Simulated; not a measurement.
# Optical spectrum of SrCaCl2F2 (model structure), level by level, part 2 of 2

Settings are changed, step by step, from a base run on SrCaCl2F2 (model structure). The cell was made here by substitution or stacking, whether or not such a phase is known. It was built so: 1 of the 2 Sr atoms of the cell replaced by Ca in the P4/nmm structure of SrClF.

DFT, PBE, plane-wave PAW, default files, scalar-relativistic, independent-particle optical response without local fields.

So far, electronic dielectric constant ε∞, mean over x, y and z (by symmetry where fewer were run): step 3 (spectrum) 3.17.

## Step 7: Norm-conserving files

Against step 3, at the same geometry, the potentials and the cutoff change.

Another family of potentials for the same physics.

This step: DFT, PBE, plane waves, norm-conserving files, scalar-relativistic, independent-particle optical response without local fields.

The input, input.yaml:

```yaml
crystal:
  lattice:
    - [4.0445204947, 0.0, 0.0]
    - [0.0, 4.0445204947, 0.0]
    - [0.0, 0.0, 6.9917026436]
  atoms:
    - { symbol: Sr, position: [0.5, 0.0, 0.2028105224] }
    - { symbol: Ca, position: [0.0, 0.5, 0.8092856245] }
    - { symbol: Cl, position: [0.0, 0.5, 0.3598707279] }
    - { symbol: Cl, position: [0.5, 0.0, 0.6471421339] }
    - { symbol: F, position: [0.5, 0.5, -0.0095545043] }
    - { symbol: F, position: [0.0, 0.0, -0.0095545043] }
kpoints:
  mp_grid: { grid: [6, 6, 3] }
scf:
  occupations: { method: fixed }
hamiltonian:
  xc: pbe
  pseudopotentials: { kind: nc }
output:
  optics:
    e_range: [0, 30]
    de: 0.05
    sigma: 0.1
    nscf_kmesh: { grid: [6, 6, 4] }
    bands: auto
```

The cutoff isn't typed and follows the default for these files.

Launch:

```sh
$ dft run input.yaml --threads 2 --pin off --max-ram 5120MiB --backend cpu --events-out ev --progress --plain --runs-dir out
```

Numbers of over 12 decimals in the logs are rounded to 6 here.

The program printed:

```text
[...]
Crystal: 6 atoms, lattice volume = 114.371 Å³
Basis set: ecut = 1320 eV, 12389 PW (Γ)
Bands: 30, of which v1, the nominal top of the filled ones, is band 24 counted from 1 (23 counted from 0)
[...]
k-points: 20 of 108 (time reversal used)
[...]
SCF 1 converged in 9 iterations: F = -4258.230404 eV  dr2 = 2.86e-8
[...]
SCF converged after 9 iterations
Free energy (F): -4258.230404 eV
[...]
Fermi energy:    4.419530 eV
[...]
(head of the table of spectra)
# eps_inf(xx yy zz) = 3.204899 3.204899 3.122687
# eps_inf_bands = all
# eps_inf_summed_bands(xx yy zz) = 3.187639 3.187639 3.105356
# eps_inf_completed(xx yy zz) = 3.204899 3.204899 3.122687
# k_sum = mesh_cells
# eps2_relative_error = 0.0004
# eps_inf_relative_error = 0.0038
# f_sum_n_eff(xx yy zz) = 35.404811 35.404811 35.407493 of n_electrons = 48.000000
# f_sum_n_eff_momentum_only(xx yy zz) = 45.305891 45.305891 45.312124
# n_bands = 113
# n_bands_set_by = photon_energy
# valid_up_to_ev = 42.132743
# evaluated_top_ev = 83.500000
# band_completion = completed
# lanczos_steps = 11
# wanted_up_to_ev = 31.281742
# change_inside_cells = 0.0003 (estimated)
```

The job ended after 6.7 min (2 threads of Arm Neoverse V1, shared host; peak memory 2.5 GiB; 13 min of CPU time).

This step gave:

| Quantity | Value |
| --- | --- |
| electronic dielectric constant ε∞, mean over x, y and z (by symmetry where fewer were run) | 3.177 |
| absorption onset, first axis (α over 10⁴ cm⁻¹, or the direct gap if that lies higher) | 5.923 eV |
| main peak of Im epsilon, first axis | 7.154 eV |
| least direct gap on the mesh | 5.750 eV |
| bands summed | 113 |
| spectra valid up to | 42.13 eV |
| electrons in the f-sum | 35.40 |

The Im ε, E ∥ x or y has structure finer than the step of the table below, so its rows give means over 2 eV, whole bins alone (the curve runs from 0 to 30 eV). Peaks (eV: height): base run 7.2: 6.10, 8.0: 5.30, 9.4: 4.59, 12.9: 2.96, 22.4: 2.62, 26.4: 2.50; norm-conserving files 7.2: 6.10, 8.0: 5.29, 9.4: 4.62, 12.9: 2.98, 22.4: 2.66, 26.4: 2.60.

The runs together, line E ∥ x or y. Im ε, E ∥ x or y against photon energy; means over each step:

| photon energy (eV) | base run | norm-conserving files |
| --- | --- | --- |
| 4 | 0 | 0 |
| 6 | 0.714 | 0.713 |
| 8 | 4.73 | 4.73 |
| 10 | 3.30 | 3.30 |
| 12 | 2.27 | 2.28 |
| 14 | 1.65 | 1.67 |
| 16 | 1.06 | 1.08 |
| 18 | 0.595 | 0.605 |
| 20 | 0.626 | 0.632 |
| 22 | 1.68 | 1.70 |
| 24 | 0.941 | 0.962 |
| 26 | 1.43 | 1.47 |
| 28 | 0.707 | 0.733 |

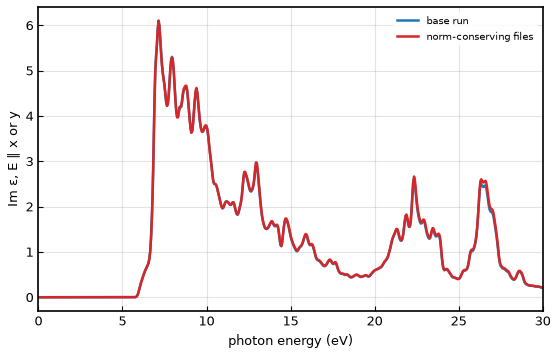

Im ε, E ∥ x or y against photon energy.

ε∞ goes from 3.17 to 3.18, the least direct gap stays at 5.75 eV, the onset stays at 5.92 eV and the main peak hardly moves (7.155 to 7.154 eV), at 2.5 times the base run's time.

## Step 8: Runs side by side

Times are for 2 threads of Arm Neoverse V1, shared host. The series side by side:

```
no.                    run  least direct gap on the mesh (eV)  absorption onset, first axis (α over 10⁴ cm⁻¹, or the direct gap if that lies higher) (eV)  electronic dielectric constant ε∞, mean over x, y and z (by symmetry where fewer were run)  main peak of Im epsilon, first axis (eV)     time  memory (GiB)
  1               spectrum                              5.748                                                                                       5.925                                                                                       3.169                                     7.155  2.7 min           1.4
  2        functional RPBE                              5.923                                                                                       6.187                                                                                       3.091                                     7.300  2.7 min           1.4
  3       strain, x +1.0 %                              5.735                                                                                       5.885                                                                                       3.156                                     7.100  4.7 min           1.8
  4       scissors of 2 eV                              7.748                                                                                       7.906                                                                                       2.825                                     9.155  2.6 min           1.4
  5  norm-conserving files                              5.750                                                                                       5.923                                                                                       3.177                                     7.154  6.7 min           2.5
```

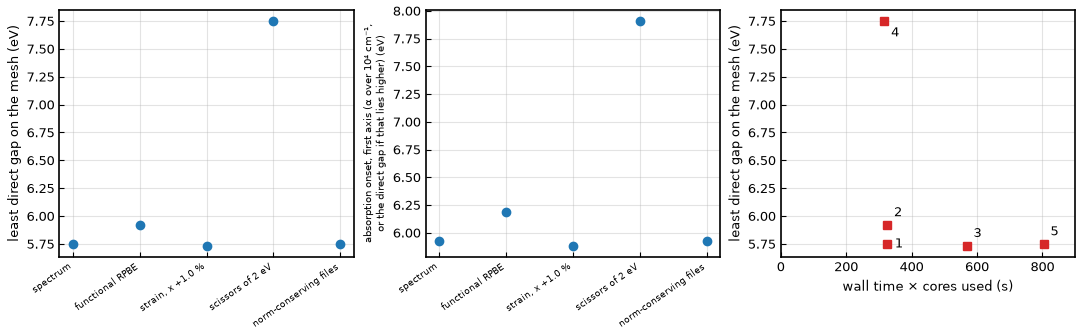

The series as plots; the last panel sets the first result against cost, with the runs numbered as in the table.

## Step 9: Results

| Item | Value |
| --- | --- |
| electronic dielectric constant ε∞, mean over x, y and z (by symmetry where fewer were run) (independent particles) | 3.17 |
| absorption onset, first axis (α over 10⁴ cm⁻¹, or the direct gap if that lies higher) | 5.92 eV |
| main peak of Im epsilon, first axis | 7.16 eV |

What this shows: ε∞ moves most in “scissors of 2 eV” (-11 %) and “functional RPBE” (-2 %). It changes by under 1 % in “strain, x +1.0 %” and “norm-conserving files”. The absorption coefficient passes 10⁴ cm⁻¹ at 5.92 eV, in the ultraviolet, so the visible is passed. Across the runs of step 8 the least direct gap on the mesh runs from 5.74 eV (strain, x +1.0 %) to 7.75 eV (scissors of 2 eV), while the wall time spans a factor of 2.5. Excitons and phonon-assisted transitions are missing, and so are local fields; PBE gaps are as a rule too small, which pulls the onset down and ε∞ up. In the base run ε includes the program's bounded estimate of what the bands above those summed add.

[Logs are printed without paths, hosts, clocks, repeated set-up lines and the standing remarks that a program may print on its own settings, such as how far it seeks lower states.]

[Hosts, paths, dates, database ids (printed as entryN), source tags and the programs' standing remarks are cut or masked in the printed files.]
